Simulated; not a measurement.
**NiGe: single-point calculation**

System: NiGe (8 atoms in the cell).
Method: DFT, LDA, plane waves, PAW, no spin polarisation.

The structure derives from an entry of the Crystallography Open Database. Figures and captions count atoms from 1; the log counts them from 0 in places.

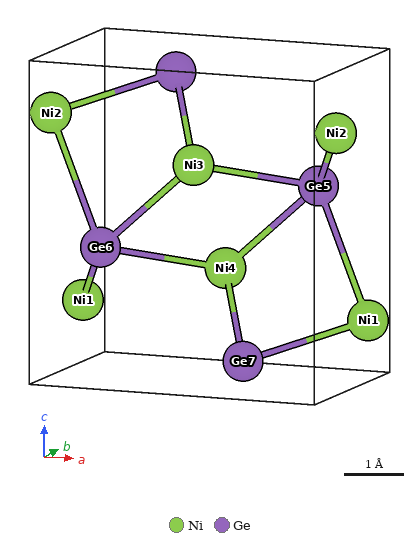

Fig. 1: The input geometry (ball-and-stick view of the cell of the calculation, seen slightly off an axis; atoms are numbered from 1 in the order of the input). Near neighbours in the crystal (not all of them lie inside the picture): Ni has 6 Ge at 2.30 to 2.45 Å; Ge has 2 Ge at 2.76 Å and 6 Ni at 2.30 to 2.45 Å.

Input file
```yaml
crystal:
  lattice:
    - [5.2515938905, 0.0, 0.0]
    - [0.0, 3.3935637409, 0.0]
    - [0.0, 0.0, 5.6075490611]
  atoms:
    - { symbol: Ni, position: [0.990046466, 0.75, 0.1849344316] }
    - { symbol: Ni, position: [0.009953534, 0.25, 0.8150655684] }
    - { symbol: Ni, position: [0.509953534, 0.25, 0.6849344316] }
    - { symbol: Ni, position: [0.490046466, 0.75, 0.3150655684] }
    - { symbol: Ge, position: [0.8161836324, 0.75, 0.5896648719] }
    - { symbol: Ge, position: [0.1838163676, 0.25, 0.4103351281] }
    - { symbol: Ge, position: [0.6838163676, 0.25, 0.0896648719] }
    - { symbol: Ge, position: [0.3161836324, 0.75, 0.9103351281] }
basis:
  ecutwfc: 420
kpoints:
  mp_grid: { grid: [12, 15, 9] }
hamiltonian:
  xc: lda
scf:
  occupations: { method: gaussian, width: 0.1 }
  algorithm: density_mixing
output:
  forces: true
  eigenvalues: true
  stress: true
```

Run on 2 threads of Intel Xeon @ 2.70GHz, 189 GiB of memory available, shared host.

Command:
```bash
dft run input.yaml --threads 2 --pin off --max-ram 5120MiB --backend cpu --events-out ev --progress --plain --runs-dir out
```

The program's output
```
Engine: dft, x86_64-unknown-linux-gnu
Pseudopotentials: kind: paw
Pseudopotential: Ni, paw, valence charge 18, recommended cutoff 420 eV (normal), Ni.paw
Pseudopotential: Ge, paw, valence charge 14, recommended cutoff 420 eV (normal), Ge.paw
Functional definition: SPW92
  exchange = slater_x
  correlation = pw_c
Crystal: 8 atoms, lattice volume = 99.936 Å³
Basis set: ecut = 420 eV, 1941 PW (Γ)
Bands: 77, of which v1, the nominal top of the filled ones, is band 64 counted from 1 (63 counted from 0)
Symmetry: 8 space group operations
Space group: Pnma (ITA 62), of the structure as read, at distance tolerance 4.6e-5 Å
k-points: 280 of 1620
Non-local potential: Ni, projectors of the file, l = 0: 3, l = 1: 2, l = 2: 3, l = 3: 1
Non-local potential: Ge, projectors of the file, l = 0: 2, l = 1: 2, l = 2: 3, l = 3: 1
PAW form: soft (Blöchl's): semilocal exchange-correlation on the pseudo side does not see the compensation charge
PAW frozen core: Ni, regenerated for the run's functional, and the local potential with it (the file was generated under x = pbe(κ = 0.804, μ = 0.2195149727645171), c = pbe(β = 0.06672455060314922))
PAW frozen core: Ge, regenerated for the run's functional, and the local potential with it (the file was generated under x = pbe(κ = 0.804, μ = 0.2195149727645171), c = pbe(β = 0.06672455060314922))
PAW one-centre angular grid: Ni, 590 points (default); XC on 64 Gauss nodes
PAW one-centre angular grid: Ge, 590 points (default); XC on 64 Gauss nodes
Initial density: superposition of atomic densities (neutral atoms: chi_scale 0, normalization atom), corrected by the library's trained network
Initial wavefunctions: pseudopotential atomic-orbital guess
Functional: x = slater, c = lda
SCF iter   1: F=—  HF=-39959.488280 eV  |F-HF|=—  |Δ(HF+E_count)|=         —  Δρ=1.64e-2  dr2=1.23e-1  ethr=1.77e-3  ⟨swp⟩=5.2  Hψ=69329  notcnv=0  defer=669
preconditioner: auto → Kerker (q_TF=auto, 2.843 Å⁻¹)  [metal: Δε(μ)=0.003 eV  Ē_g=17.274 eV  σ=0.100 eV  W_gap=0.02  n_scr=38 (ndim 8)  ℏωp=36.4 eV  f_vac=0.000  D(μ)=2.19/eV (n_scr^D=10)]
SCF iter   2: F=—  HF=-39959.466434 eV  |F-HF|=—  |Δ(HF+E_count)|=   2.18e-2  Δρ=4.80e-3  dr2=1.11e-2  ethr=9.63e-5  ⟨swp⟩=2.8  Hψ=43060  notcnv=0  defer=1330
SCF iter   3: F=—  HF=-39959.464642 eV  |F-HF|=—  |Δ(HF+E_count)|=   1.79e-3  Δρ=1.80e-3  dr2=1.97e-3  ethr=8.63e-6  ⟨swp⟩=1.2  Hψ=20159  notcnv=0  defer=1330
SCF iter   4: F=—  HF=-39959.464086 eV  |F-HF|=—  |Δ(HF+E_count)|=   5.55e-4  Δρ=4.23e-4  dr2=2.10e-4  ethr=1.54e-6  ⟨swp⟩=2.9  Hψ=34234  notcnv=0  defer=1330
SCF iter   5: F=—  HF=-39959.463993 eV  |F-HF|=—  |Δ(HF+E_count)|=   9.38e-5  Δρ=2.43e-4  dr2=5.80e-5  ethr=1.64e-7  ⟨swp⟩=2.0  Hψ=31699  notcnv=0  defer=1330
SCF iter   6: F=—  HF=-39959.463982 eV  |F-HF|=—  |Δ(HF+E_count)|=   1.07e-5  Δρ=3.63e-5  dr2=1.41e-6  ethr=4.53e-8  ⟨swp⟩=2.1  Hψ=30854  notcnv=0  defer=1330
SCF iter   7: F=—  HF=-39959.463982 eV  |F-HF|=—  |Δ(HF+E_count)|=   1.31e-7  Δρ=1.89e-5  dr2=3.06e-7  ethr=1.10e-9  ⟨swp⟩=2.1  Hψ=30107  notcnv=0  defer=1330
SCF iter   8: F=-39959.463982 eV  HF=-39959.463982 eV  |F-HF|=8.34e-9  |Δ(HF+E_count)|=   3.44e-8  Δρ=4.68e-6  dr2=1.87e-8  ethr=7.81e-11  ⟨swp⟩=8.6  Hψ=92388  notcnv=0
SCF 1 converged in 8 iterations: F = -39959.463982 eV  dr2 = 1.87e-8
  greatest PAW one-centre occupation: 1.002 electrons in one spin orbital (limit 2), on the Ni atom at site 3 (counted from 0), in its partial waves of l = 1
SCF converged after 8 iterations
Free energy (F): -39959.463982 eV
Harris-Foulkes:  -39959.463982 eV  (|F-HF|=8.34e-9)
Internal energy: -39959.453161 eV  (E = F + TS)
E sigma→0 (E₀):  -39959.458572 eV
Entropy (-TS):   -0.010821 eV (-1.353 meV/atom)
Fermi energy:    16.600863 eV
--- Per-component energies (eV) ---
  E_band       = -1443.027626
  E_kinetic    = 1605.214700
  E_local      = -22752.584733  (includes V_loc(G=0)·N_el)
  E_nonlocal   = 4250.164381
  E_hartree    = 9777.550105
  E_xc         = -649.842057
  E_vxc        = -712.556059  (∫ρ·V_xc dr)
  E_paw        = -14027.884510  (= ΣΔE_a)
  E_vpaw       = -3388.356840  (= ΣTr[D̂ρ^β])
  E_aug_tail   = 0.003000  (compensation charges beyond the density's cutoff)
  E_ewald      = -18171.443834
  E_core_change = 9.369787  (= ΣΔE_core)
  E_smearing   = -0.010821  (= −TS)
  E_closure    = 0.000000  (closes the sum)
  Σ components = -39959.463982   (vs F -39959.463982, Δ=0.00e0)
--- Forces (eV/Å), atoms counted from 1 ---
  atom   1  Ni     0.07304213     0.00000000     0.07253124
  atom   2  Ni    -0.07304213     0.00000000    -0.07253124
  atom   3  Ni    -0.07304213     0.00000000     0.07253124
  atom   4  Ni     0.07304213     0.00000000    -0.07253124
  atom   5  Ge    -0.16708815     0.00000000    -0.01182038
  atom   6  Ge     0.16708815     0.00000000     0.01182038
  atom   7  Ge     0.16708815     0.00000000    -0.01182038
  atom   8  Ge    -0.16708815     0.00000000     0.01182038
  max |Σ_I F_I| component: 2.78e-17 eV/Å
--- Stress (GPa, compression-positive) ---
        2.492809       0.000000       0.000000
        0.000000       2.997517       0.000000
        0.000000       0.000000       2.681174
  P = ⅓ Tr σ = 2.7238 GPa (27.238 kbar)
--- Band table (eV; the first three rows and the last of 280) ---
  k-point 0: bands = ["-86.3110", "-86.3076", "-86.3067", "-86.3033", "-47.1903", "-47.1843", "-47.1790", "-47.1610", "-47.1567", "-47.1528", "-47.1487", "-47.1470", "-47.1343", "-47.1302", "-47.1267", "-47.1243", "-8.2680", "-8.2515", "-8.2383", "-8.2382", "-8.2200", "-8.1982", "-8.1942", "-8.1905", "-8.1771", "-8.1745", "-8.1668", "-8.1628", "-8.1595", "-8.1571", "-8.1521", "-8.1395", "-8.1389", "-8.1339", "-8.1269", "-8.1257", "2.9567", "6.3886", "7.5418", "7.8177", "9.9147", "10.5182", "12.2683", "12.6115", "12.7086", "12.7708", "12.9445", "13.1221", "13.1769", "13.5292", "13.7695", "13.8414", "13.9622", "14.2766", "14.3518", "14.5582", "14.5800", "14.5989", "14.6955", "14.7163", "14.9577", "15.4701", "15.4735", "15.6669", "17.3372", "17.3701", "20.6740", "20.7574", "21.0661", "21.4363", "21.5999", "22.6912", "23.3500", "23.6658", "24.1577", "24.4254", "26.3728"]
  k-point 1: bands = ["-86.3109", "-86.3079", "-86.3064", "-86.3033", "-47.1902", "-47.1847", "-47.1784", "-47.1622", "-47.1557", "-47.1527", "-47.1489", "-47.1471", "-47.1342", "-47.1303", "-47.1266", "-47.1243", "-8.2675", "-8.2520", "-8.2381", "-8.2380", "-8.2197", "-8.1986", "-8.1945", "-8.1894", "-8.1787", "-8.1732", "-8.1668", "-8.1623", "-8.1593", "-8.1580", "-8.1510", "-8.1407", "-8.1404", "-8.1333", "-8.1269", "-8.1257", "3.0138", "6.0830", "7.7595", "7.8456", "9.8277", "10.7510", "12.1153", "12.6049", "12.7263", "12.7853", "12.8149", "13.1788", "13.1823", "13.5503", "13.7546", "13.8101", "14.0069", "14.3056", "14.3696", "14.5148", "14.5329", "14.5670", "14.6174", "14.6953", "15.0601", "15.4345", "15.6415", "15.7090", "17.4666", "17.5250", "20.1047", "21.1028", "21.1668", "21.2452", "21.2970", "22.6945", "23.4357", "23.6771", "24.2148", "24.5176", "26.2703"]
  k-point 2: bands = ["-86.3108", "-86.3085", "-86.3058", "-86.3035", "-47.1898", "-47.1857", "-47.1767", "-47.1645", "-47.1539", "-47.1524", "-47.1493", "-47.1476", "-47.1338", "-47.1306", "-47.1264", "-47.1246", "-8.2661", "-8.2534", "-8.2378", "-8.2374", "-8.2184", "-8.2005", "-8.1944", "-8.1862", "-8.1814", "-8.1714", "-8.1663", "-8.1606", "-8.1606", "-8.1591", "-8.1479", "-8.1443", "-8.1428", "-8.1329", "-8.1267", "-8.1258", "3.1840", "5.5021", "7.9265", "8.0898", "9.7220", "11.2611", "11.6474", "12.6380", "12.6510", "12.7762", "12.8252", "13.2019", "13.3045", "13.6070", "13.7349", "13.7774", "14.0074", "14.2502", "14.3639", "14.3900", "14.4333", "14.4984", "14.6769", "14.6991", "15.2347", "15.2732", "15.6734", "16.1831", "17.7084", "17.9306", "19.4311", "20.4104", "20.9307", "21.2073", "21.7093", "22.6993", "23.6275", "23.7328", "24.3328", "24.3643", "25.9934"]
  k-point 279: bands = ["-86.3072", "-86.3072", "-86.3068", "-86.3068", "-47.1802", "-47.1802", "-47.1783", "-47.1783", "-47.1477", "-47.1477", "-47.1468", "-47.1468", "-47.1350", "-47.1350", "-47.1347", "-47.1347", "-8.2479", "-8.2479", "-8.2408", "-8.2408", "-8.2002", "-8.2002", "-8.1992", "-8.1992", "-8.1668", "-8.1668", "-8.1629", "-8.1629", "-8.1505", "-8.1505", "-8.1471", "-8.1471", "-8.1303", "-8.1303", "-8.1296", "-8.1296", "6.9908", "6.9908", "7.3692", "7.3692", "9.9693", "9.9693", "10.3202", "10.3202", "13.0434", "13.0434", "13.1390", "13.1390", "13.3739", "13.3739", "13.4653", "13.4653", "14.0896", "14.0896", "14.1248", "14.1248", "14.5752", "14.5752", "14.6277", "14.6277", "14.8758", "14.8758", "14.9182", "14.9182", "18.8569", "18.8569", "19.3856", "19.3856", "19.9875", "19.9875", "20.4862", "20.4862", "22.8553", "22.8553", "23.2226", "23.2226", "23.8214"]
```

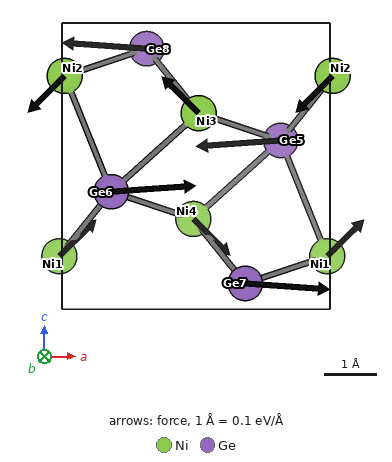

Fig. 2: Forces on the atoms as black arrows (ball-and-stick view of the cell of the calculation, along the b axis; atoms are numbered from 1 in the order of the input). The largest act on all 4 Ge atoms (0.17 eV/Å); all 4 Ni atoms (0.10 eV/Å). The geometry is not a stationary point of this energy.

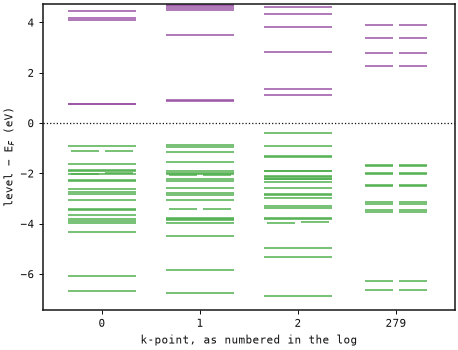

Fig. 3: Kohn–Sham levels near the Fermi level (dotted) at the few k-points that the log prints; levels within 0.02 eV of each other stand side by side. The system is metallic on the full mesh.

Summary

```tsv
quantity	value
outcome	converged
space group (tolerance 0.01 Å)	Pnma (62)
electrons treated	128
free energy	−39959.4640 eV
Fermi energy	16.601 eV
gap on the k-point mesh	none (metallic)
pressure	2.72 GPa
largest force (length of the vector)	0.168 eV/Å
wall time	84 s (CPU time 2.7 min)
peak memory	1.5 GiB
```

Settings chosen away from the usual ones: kpoints.mp_grid.grid set to [12, 15, 9] (from [8, 10, 6]); scf.algorithm set to density_mixing; hamiltonian.xc set to lda (from pbe). The run has no spin polarisation, so a magnetic state may lie lower.
